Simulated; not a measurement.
# LaNiSn2: single-point calculation

LaNiSn2 (Cmcm, 16 atoms in the cell), computed with DFT, PBEsol, plane waves, PAW, no spin polarisation.

The structure derives from a Materials Project entry.

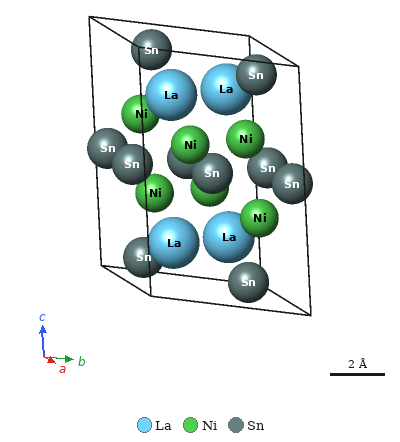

Fig. 1: The input geometry (spheres-only view of the cell of the calculation, seen slightly off an axis). An atom can appear more than once, as a periodic image.

## The input
```yaml
crystal:
  lattice:
    - [4.4713702384, 0.0, -4.525081432]
    - [4.4713702384, 0.0, 4.525081432]
    - [-2.2356851192, -9.035891648, 0.0]
  atoms:
    - { symbol: La, position: [0.0700644982, 0.8200644982, 0.7802579929] }
    - { symbol: La, position: [0.5700644982, 0.3200644982, 0.7802579929] }
    - { symbol: La, position: [0.9299355018, 0.1799355018, 0.2197420071] }
    - { symbol: La, position: [0.4299355018, 0.6799355018, 0.2197420071] }
    - { symbol: Ni, position: [0.9663234476, 0.7163234476, 0.3652937904] }
    - { symbol: Ni, position: [0.4663234476, 0.2163234476, 0.3652937904] }
    - { symbol: Ni, position: [0.0336765524, 0.2836765524, 0.6347062096] }
    - { symbol: Ni, position: [0.5336765524, 0.7836765524, 0.6347062096] }
    - { symbol: Sn, position: [0.8983821967, 0.6483821967, 0.0935287866] }
    - { symbol: Sn, position: [0.3983821967, 0.1483821967, 0.0935287866] }
    - { symbol: Sn, position: [0.1016178033, 0.3516178033, 0.9064712134] }
    - { symbol: Sn, position: [0.6016178033, 0.8516178033, 0.9064712134] }
    - { symbol: Sn, position: [0.7503237785, 0.5003237785, 0.501295114] }
    - { symbol: Sn, position: [0.2503237785, 0.0003237785, 0.501295114] }
    - { symbol: Sn, position: [0.2496762215, 0.4996762215, 0.498704886] }
    - { symbol: Sn, position: [0.7496762215, 0.9996762215, 0.498704886] }
basis:
  ecutwfc: 420
  xc_grid: 2
kpoints:
  mp_grid: { grid: [4, 4, 3], shift: [0.5, 0.5, 0.0] }
hamiltonian:
  xc: pbesol
scf:
  occupations: { method: gaussian, width: 0.05 }
  eigensolver: { kind: davidson }
  initial_density: { chi_scale: 0.3 }
output:
  forces: true
  eigenvalues: true
  stress: true
```

Command:
```bash
dft run input.yaml --threads 8 --pin off --max-ram 14336MiB --backend cpu --events-out ev --progress --plain --runs-dir out
```

## What the program printed
```
Engine: dft, aarch64-unknown-linux-gnu
Pseudopotentials: kind: paw
Pseudopotential: La, paw, valence charge 11, recommended cutoff 420 eV (normal), La.paw
Pseudopotential: Ni, paw, valence charge 18, recommended cutoff 420 eV (normal), Ni.paw
Pseudopotential: Sn, paw, valence charge 14, recommended cutoff 420 eV (normal), Sn.paw
Functional definition: PBEsol
  exchange = pbesol_x
  correlation = pbesol_c
Crystal: 16 atoms, lattice volume = 365.652 Å³
Basis set: ecut = 420 eV, 7151 PW (Γ), exchange–correlation on 90×90×128 points (8 copies of the dense FFT grid, shifted against one another)
Bands: 137, of which v1, the nominal top of the filled ones, is band 114 counted from 1 (113 counted from 0)
Symmetry: 8 space group operations
Space group: Cmcm (ITA 63), of the structure as read, at distance tolerance 7.2e-5 Å
k-points: 16 of 48
Non-local potential: La, projectors of the file, l = 0: 3, l = 1: 2, l = 2: 2, l = 3: 3
Non-local potential: Ni, projectors of the file, l = 0: 3, l = 1: 2, l = 2: 3, l = 3: 1
Non-local potential: Sn, projectors of the file, l = 0: 2, l = 1: 2, l = 2: 2, l = 3: 2
PAW form: soft (Blöchl's): semilocal exchange-correlation on the pseudo side does not see the compensation charge
PAW frozen core: La, regenerated for the run's functional, and the local potential with it (the file was generated under x = pbe(κ = 0.804, μ = 0.2195149727645171), c = pbe(β = 0.06672455060314922))
PAW frozen core: Ni, regenerated for the run's functional, and the local potential with it (the file was generated under x = pbe(κ = 0.804, μ = 0.2195149727645171), c = pbe(β = 0.06672455060314922))
PAW frozen core: Sn, regenerated for the run's functional, and the local potential with it (the file was generated under x = pbe(κ = 0.804, μ = 0.2195149727645171), c = pbe(β = 0.06672455060314922))
PAW one-centre angular grid: La, 590 points (default); XC on 64 Gauss nodes
PAW one-centre angular grid: Ni, 590 points (default); XC on 64 Gauss nodes
PAW one-centre angular grid: Sn, 590 points (default); XC on 64 Gauss nodes
Initial density: superposition of atomic densities (chi_scale 0.3, normalization cell, long waves kept (reshape's long-wave potential 0.50 eV rms))
Initial wavefunctions: pseudopotential atomic-orbital guess
Functional: x = pbesol(κ = 0.804, μ = 0.12345679012345678), c = pbesol(β = 0.046)
SCF iter   1: F=—  HF=-95689.203723 eV  |F-HF|=—  |Δ(HF+E_count)|=         —  Δρ=1.28e0  dr2=9.80e3  ethr=1.00e-1  ⟨swp⟩=4.0  Hψ=5804  notcnv=0
preconditioner: auto → Kerker (q_TF=auto, 2.522 Å⁻¹)  [metal: Δε(μ)=0.022 eV  Ē_g=10.819 eV  σ=0.050 eV  W_gap=0.23  n_scr=104 (ndim 8)  ℏωp=26.6 eV  f_vac=0.000  D(μ)=12.43/eV (n_scr^D=96)]
SCF iter   2: F=—  HF=-95868.637997 eV  |F-HF|=—  |Δ(HF+E_count)|=    1.79e2  Δρ=6.82e-1  dr2=1.01e3  ethr=1.00e-1  ⟨swp⟩=6.1  Hψ=8482  notcnv=0
SCF iter   3: F=—  HF=-95559.776811 eV  |F-HF|=—  |Δ(HF+E_count)|=    3.09e2  Δρ=3.56e-1  dr2=3.65e2  ethr=1.00e-1  ⟨swp⟩=5.1  Hψ=5929  notcnv=0  defer=1
SCF iter   4: F=—  HF=-95513.601983 eV  |F-HF|=—  |Δ(HF+E_count)|=    4.62e1  Δρ=1.48e-1  dr2=9.31e1  ethr=1.00e-1  ⟨swp⟩=3.2  Hψ=4832  notcnv=0
SCF iter   5: F=—  HF=-95493.278470 eV  |F-HF|=—  |Δ(HF+E_count)|=    2.03e1  Δρ=1.42e-1  dr2=7.38e1  ethr=4.08e-2  ⟨swp⟩=3.1  Hψ=4440  notcnv=0
SCF iter   6: F=—  HF=-95483.448564 eV  |F-HF|=—  |Δ(HF+E_count)|=    9.83e0  Δρ=1.62e-1  dr2=8.24e1  ethr=3.24e-2  ⟨swp⟩=6.3  Hψ=5798  notcnv=0  defer=2
SCF iter   7: F=—  HF=-95477.359973 eV  |F-HF|=—  |Δ(HF+E_count)|=    6.09e0  Δρ=7.92e-2  dr2=1.93e1  ethr=3.24e-2  ⟨swp⟩=2.0  Hψ=4384  notcnv=0
SCF iter   8: F=—  HF=-95475.784805 eV  |F-HF|=—  |Δ(HF+E_count)|=    1.58e0  Δρ=4.27e-2  dr2=8.09e0  ethr=8.44e-3  ⟨swp⟩=9.2  Hψ=6265  notcnv=0  defer=3
SCF iter   9: F=—  HF=-95475.318891 eV  |F-HF|=—  |Δ(HF+E_count)|=   4.66e-1  Δρ=4.02e-2  dr2=6.65e0  ethr=3.55e-3  ⟨swp⟩=8.0  Hψ=4791  notcnv=1  defer=19
iter 10 solved again at ethr=7.09e-5 eV; its pass at ethr=2.92e-3 eV (dr2=1.62e-1 eV) is discarded
SCF iter  10: F=—  HF=-95474.369681 eV  |F-HF|=—  |Δ(HF+E_count)|=   9.49e-1  Δρ=5.34e-3  dr2=1.36e-1  ethr=7.09e-5  ⟨swp⟩=15.5  Hψ=13059  notcnv=1  defer=24
eigensolver tolerance schedule: the retry pair's looser diagonalisation over-reported the residual by 0.19 of it (diagonalisation noise at 0.20 of the residual, at the tolerance the schedule requests for it); recorded, not acted on — ethr = c·dr2/N_el stays at c = 1.0e-1
SCF iter  11: F=—  HF=-95474.359380 eV  |F-HF|=—  |Δ(HF+E_count)|=   1.03e-2  Δρ=5.28e-3  dr2=1.16e-1  ethr=5.95e-5  ⟨swp⟩=11.6  Hψ=5689  notcnv=1  defer=13
SCF iter  12: F=—  HF=-95474.350696 eV  |F-HF|=—  |Δ(HF+E_count)|=   8.68e-3  Δρ=6.06e-4  dr2=2.67e-3  ethr=5.10e-5  ⟨swp⟩=5.9  Hψ=4549  notcnv=0  defer=5
SCF iter  13: F=—  HF=-95474.352310 eV  |F-HF|=—  |Δ(HF+E_count)|=   1.61e-3  Δρ=6.68e-4  dr2=2.33e-3  ethr=1.17e-6  ⟨swp⟩=6.2  Hψ=6671  notcnv=0  defer=4
SCF iter  14: F=—  HF=-95474.351763 eV  |F-HF|=—  |Δ(HF+E_count)|=   5.47e-4  Δρ=2.60e-4  dr2=3.44e-4  ethr=1.02e-6  ⟨swp⟩=6.4  Hψ=5801  notcnv=1  defer=2
SCF iter  15: F=—  HF=-95474.351780 eV  |F-HF|=—  |Δ(HF+E_count)|=   1.64e-5  Δρ=1.22e-4  dr2=7.00e-5  ethr=1.51e-7  ⟨swp⟩=4.1  Hψ=4177  notcnv=0  defer=2
SCF iter  16: F=—  HF=-95474.351800 eV  |F-HF|=—  |Δ(HF+E_count)|=   1.99e-5  Δρ=3.61e-5  dr2=7.47e-6  ethr=3.07e-8  ⟨swp⟩=5.2  Hψ=5081  notcnv=0
SCF iter  17: F=—  HF=-95474.351800 eV  |F-HF|=—  |Δ(HF+E_count)|=   1.92e-8  Δρ=2.58e-5  dr2=2.39e-6  ethr=3.28e-9  ⟨swp⟩=5.2  Hψ=5339  notcnv=0  defer=1
SCF iter  18: F=—  HF=-95474.351799 eV  |F-HF|=—  |Δ(HF+E_count)|=   1.53e-7  Δρ=9.39e-6  dr2=3.47e-7  ethr=1.05e-9  ⟨swp⟩=4.2  Hψ=4527  notcnv=0  defer=1
SCF iter  19: F=-95474.351799 eV  HF=-95474.351799 eV  |F-HF|=1.87e-8  |Δ(HF+E_count)|=   2.26e-9  Δρ=1.67e-6  dr2=2.02e-8  ethr=1.52e-10  ⟨swp⟩=4.5  Hψ=5061  notcnv=0
SCF 1 converged in 19 iterations: F = -95474.351799 eV  dr2 = 2.02e-8
  Residual-converged pass: ⟨swp⟩=4.0  Hψ=6309  notcnv=0  max |occ|·‖R‖ = 6.1e-6 eV (tolerance 6.7e-6 eV)  dr2=1.80e-8  dr2_onsite=1.51e-9  max |Δocc| = 1.1e-8
  greatest PAW one-centre occupation: 1.001 electrons in one spin orbital (limit 2), on the Ni atom at site 7 (counted from 0), in its partial waves of l = 1
```

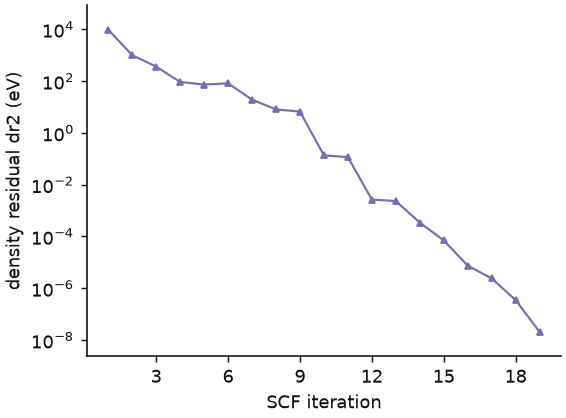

Fig. 2: Convergence of the self-consistent field: density residual dr2 against the SCF iteration. The residual falls almost steadily, with no more than small rises.

```
SCF converged after 19 iterations
Free energy (F): -95474.351799 eV
Harris-Foulkes:  -95474.351799 eV  (|F-HF|=1.87e-8)
Internal energy: -95474.343188 eV  (E = F + TS)
E sigma→0 (E₀):  -95474.347494 eV
Entropy (-TS):   -0.008611 eV (-0.538 meV/atom)
Fermi energy:    13.065822 eV
--- Per-component energies (eV) ---
  E_band       = -1969.333201
  E_kinetic    = 3425.979639
  E_local      = -30950.938392  (includes V_loc(G=0)·N_el)
  E_nonlocal   = 2709.544604
  E_hartree    = 14955.065129
  E_xc         = -3930.107255
  E_vxc        = -1810.090719  (∫ρ·V_xc dr)
  E_paw        = -60251.288954  (= ΣΔE_a)
  E_vpaw       = -5253.945456  (= ΣTr[D̂ρ^β])
  E_aug_tail   = 0.001944  (compensation charges beyond the density's cutoff)
  E_ewald      = -21436.345816
  E_core_change = 3.745911  (= ΣΔE_core)
  E_smearing   = -0.008611  (= −TS)
  E_closure    = -0.000000  (closes the sum)
  Σ components = -95474.351799   (vs F -95474.351799, Δ=0.00e0)
--- Forces (eV/Å), atoms counted from 1 ---
  atom   1  La    -0.00446334    -0.00343236    -0.00000000
  atom   2  La    -0.00446334    -0.00343236    -0.00000000
  atom   3  La     0.00446334     0.00343236    -0.00000000
  atom   4  La     0.00446334     0.00343236    -0.00000000
  atom   5  Ni     0.01635016    -0.01537060     0.00000000
  atom   6  Ni     0.01635016    -0.01537060     0.00000000
  atom   7  Ni    -0.01635016     0.01537060    -0.00000000
  atom   8  Ni    -0.01635016     0.01537060    -0.00000000
  atom   9  Sn    -0.01504833     0.00135248     0.00000000
  atom  10  Sn    -0.01504833     0.00135248     0.00000000
  atom  11  Sn     0.01504833    -0.00135248     0.00000000
  atom  12  Sn     0.01504833    -0.00135248     0.00000000
  atom  13  Sn    -0.00055869     0.02558865    -0.00000000
  atom  14  Sn    -0.00055869     0.02558865    -0.00000000
  atom  15  Sn     0.00055869    -0.02558865    -0.00000000
  atom  16  Sn     0.00055869    -0.02558865    -0.00000000
  max |Σ_I F_I| component: 4.55e-18 eV/Å
--- Stress (GPa, compression-positive) ---
        0.261685       0.114881       0.000000
        0.114881      -0.009328       0.000000
        0.000000       0.000000      -0.242894
  P = ⅓ Tr σ = 0.0032 GPa (0.032 kbar)
--- Band table (eV; the first three rows and the last of 16) ---
  k-point 0: bands = ["-89.6542", "-89.6542", "-89.6542", "-89.6542", "-50.2251", "-50.2250", "-50.2250", "-50.2250", "-50.2199", "-50.2199", "-50.2198", "-50.2198", "-50.2056", "-50.2056", "-50.2056", "-50.2055", "-19.6323", "-19.6257", "-19.6164", "-19.6164", "-8.2738", "-8.2142", "-8.2081", "-8.2081", "-8.1700", "-8.1606", "-8.1057", "-8.1057", "-8.0931", "-8.0802", "-8.0627", "-8.0627", "-8.0601", "-8.0601", "-8.0511", "-8.0511", "-8.0427", "-8.0370", "-8.0236", "-8.0112", "-8.0112", "-7.9863", "-7.9813", "-7.9589", "-7.9511", "-7.9501", "-7.9501", "-7.9370", "-7.9247", "-7.9189", "-7.9061", "-7.9061", "-7.8799", "-7.8797", "-7.8797", "-7.8678", "-7.8463", "-7.8463", "-7.8424", "-7.8242", "-3.5605", "-3.4456", "-3.4456", "-3.4275", "-3.4275", "-3.3695", "-3.3549", "-3.3549", "-3.3367", "-3.3086", "-3.2628", "-3.2229", "2.7893", "4.0808", "5.2395", "5.2395", "5.4848", "5.4848", "6.5621", "7.3460", "8.1162", "8.1162", "9.3871", "9.4811", "9.6161", "10.0130", "10.0130", "10.2808", "10.5326", "10.7914", "10.7914", "10.9632", "11.0006", "11.0006", "11.0172", "11.0749", "11.2119", "11.2224", "11.2224", "11.3136", "11.3136", "11.3165", "11.3753", "11.6262", "11.6262", "11.6311", "11.7741", "11.7964", "11.7964", "11.8715", "11.8715", "12.1592", "12.2211", "12.8401", "13.1815", "13.4896", "14.1088", "14.3062", "14.3415", "14.4717", "14.4717", "14.5588", "14.7967", "14.8139", "14.8511", "14.8764", "14.8764", "14.8879", "14.9356", "14.9356", "14.9549", "14.9858", "14.9934", "14.9934", "15.0031", "15.0196", "15.0196"]
  k-point 1: bands = ["-89.6542", "-89.6542", "-89.6542", "-89.6542", "-50.2251", "-50.2250", "-50.2250", "-50.2250", "-50.2199", "-50.2199", "-50.2198", "-50.2198", "-50.2056", "-50.2056", "-50.2056", "-50.2055", "-19.6318", "-19.6262", "-19.6164", "-19.6164", "-8.2739", "-8.2142", "-8.2081", "-8.2081", "-8.1692", "-8.1616", "-8.1057", "-8.1057", "-8.0931", "-8.0803", "-8.0626", "-8.0626", "-8.0604", "-8.0604", "-8.0510", "-8.0510", "-8.0425", "-8.0365", "-8.0235", "-8.0112", "-8.0112", "-7.9869", "-7.9814", "-7.9593", "-7.9511", "-7.9501", "-7.9501", "-7.9365", "-7.9247", "-7.9184", "-7.9060", "-7.9060", "-7.8798", "-7.8798", "-7.8791", "-7.8687", "-7.8463", "-7.8463", "-7.8424", "-7.8245", "-3.5104", "-3.4449", "-3.4449", "-3.4269", "-3.4269", "-3.4259", "-3.3563", "-3.3563", "-3.3440", "-3.2989", "-3.2544", "-3.2313", "2.9546", "3.7821", "5.2447", "5.2447", "5.4758", "5.4758", "7.0053", "7.3361", "8.1393", "8.1393", "8.8248", "9.4175", "9.6389", "9.9817", "9.9817", "10.2979", "10.4118", "10.7740", "10.7855", "10.7855", "10.9969", "10.9969", "11.0776", "11.0951", "11.2225", "11.2225", "11.2737", "11.3069", "11.3173", "11.3173", "11.4243", "11.5641", "11.6449", "11.6449", "11.7868", "11.7868", "11.8701", "11.8701", "12.0375", "12.0943", "12.5577", "13.1093", "13.4792", "13.7000", "13.9028", "14.2248", "14.3837", "14.4698", "14.4698", "14.5663", "14.5986", "14.7192", "14.8815", "14.8815", "14.8863", "14.9059", "14.9351", "14.9370", "14.9370", "14.9385", "14.9914", "14.9914", "15.0199", "15.0199", "15.0266"]
  k-point 2: bands = ["-89.6542", "-89.6542", "-89.6542", "-89.6542", "-50.2251", "-50.2250", "-50.2250", "-50.2250", "-50.2199", "-50.2199", "-50.2198", "-50.2198", "-50.2056", "-50.2056", "-50.2056", "-50.2055", "-19.6320", "-19.6260", "-19.6164", "-19.6164", "-8.2738", "-8.2142", "-8.2081", "-8.2081", "-8.1695", "-8.1612", "-8.1057", "-8.1057", "-8.0931", "-8.0803", "-8.0628", "-8.0628", "-8.0597", "-8.0597", "-8.0512", "-8.0512", "-8.0426", "-8.0367", "-8.0235", "-8.0114", "-8.0114", "-7.9867", "-7.9814", "-7.9592", "-7.9511", "-7.9501", "-7.9501", "-7.9367", "-7.9247", "-7.9186", "-7.9064", "-7.9064", "-7.8797", "-7.8797", "-7.8794", "-7.8684", "-7.8460", "-7.8460", "-7.8424", "-7.8244", "-3.5350", "-3.4439", "-3.4439", "-3.4378", "-3.4378", "-3.3985", "-3.3461", "-3.3461", "-3.3420", "-3.3022", "-3.2582", "-3.2275", "2.8814", "3.9033", "5.2131", "5.2131", "5.5352", "5.5352", "6.8178", "7.3420", "7.9851", "7.9851", "9.0789", "9.4055", "9.6289", "10.2006", "10.2006", "10.2975", "10.4567", "10.8291", "10.8291", "10.8398", "11.0304", "11.0304", "11.0341", "11.0784", "11.2037", "11.2037", "11.2879", "11.2879", "11.2920", "11.3055", "11.4484", "11.4870", "11.5545", "11.5545", "11.8275", "11.8275", "11.8665", "11.8665", "12.0076", "12.1182", "12.4947", "13.0396", "13.2032", "13.6037", "14.0393", "14.2645", "14.2712", "14.5041", "14.5041", "14.6349", "14.6603", "14.8060", "14.8492", "14.8492", "14.8831", "14.9069", "14.9093", "14.9093", "14.9346", "14.9353", "15.0029", "15.0029", "15.0187", "15.0187", "15.0197"]
  k-point 15: bands = ["-89.6542", "-89.6542", "-89.6542", "-89.6542", "-50.2250", "-50.2250", "-50.2250", "-50.2250", "-50.2199", "-50.2198", "-50.2198", "-50.2198", "-50.2056", "-50.2056", "-50.2056", "-50.2055", "-19.6253", "-19.6232", "-19.6230", "-19.6181", "-8.2747", "-8.2439", "-8.1632", "-8.1442", "-8.1105", "-8.1093", "-8.0953", "-8.0869", "-8.0734", "-8.0675", "-8.0671", "-8.0544", "-8.0527", "-8.0526", "-8.0383", "-8.0312", "-8.0240", "-8.0236", "-8.0181", "-8.0161", "-8.0021", "-7.9897", "-7.9824", "-7.9804", "-7.9790", "-7.9783", "-7.9780", "-7.9560", "-7.9437", "-7.9322", "-7.9307", "-7.9227", "-7.9199", "-7.9141", "-7.9054", "-7.9039", "-7.8622", "-7.8608", "-7.8365", "-7.8218", "-3.5535", "-3.4957", "-3.4940", "-3.4751", "-3.4540", "-3.3921", "-3.3664", "-3.3631", "-3.2645", "-3.2509", "-3.2449", "-3.2302", "3.8032", "4.2831", "4.6601", "4.6714", "4.7842", "5.4091", "6.2597", "7.3898", "9.0750", "9.4306", "9.6954", "9.8931", "9.9663", "9.9800", "10.0934", "10.1538", "10.3624", "10.4355", "10.5265", "10.5372", "10.5616", "10.6214", "10.7215", "11.1235", "11.1304", "11.1472", "11.1841", "11.2907", "11.2929", "11.3078", "11.4876", "11.5609", "11.6704", "11.7585", "11.7632", "11.7689", "12.2720", "12.3967", "12.4032", "12.5030", "12.6658", "12.9192", "13.2077", "13.7517", "13.8469", "14.1577", "14.2408", "14.3373", "14.4302", "14.4407", "14.5274", "14.6386", "14.7612", "14.7819", "14.8240", "14.8545", "14.8853", "14.8919", "14.9430", "14.9518", "14.9567", "14.9958", "14.9987", "15.0084", "15.0307"]
```

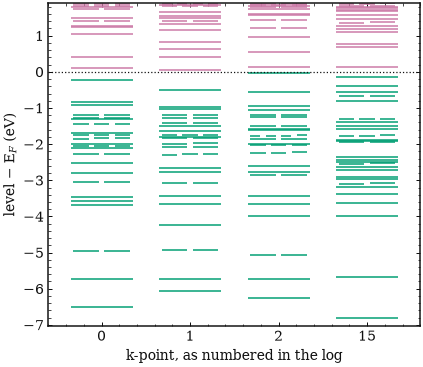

Fig. 3: Kohn–Sham levels near the Fermi level (dotted) at the few k-points that the log prints; levels within 0.02 eV of each other stand side by side. The system is metallic on the full mesh.

## Key numbers

| quantity | value |
| --- | --- |
| outcome | converged |
| space group (tolerance 0.01 Å) | Cmcm (63) |
| electrons treated | 228 |
| free energy | −95474.3518 eV |
| Fermi energy | 13.066 eV |
| gap on the k-point mesh | none (metallic) |
| pressure | 0.00 GPa |
| largest force (length of the vector) | 0.026 eV/Å |
| hardware | 8 threads of Arm Neoverse V1, 24 GiB of memory available, shared host |
| wall time | 27 s (CPU time 3.4 min) |
| peak memory | 2.5 GiB |

## Remarks

Settings chosen away from the usual ones: scf.eigensolver.kind set to davidson; scf.initial_density.chi_scale set to 0.3. The run has no spin polarisation, so a magnetic state may lie lower.
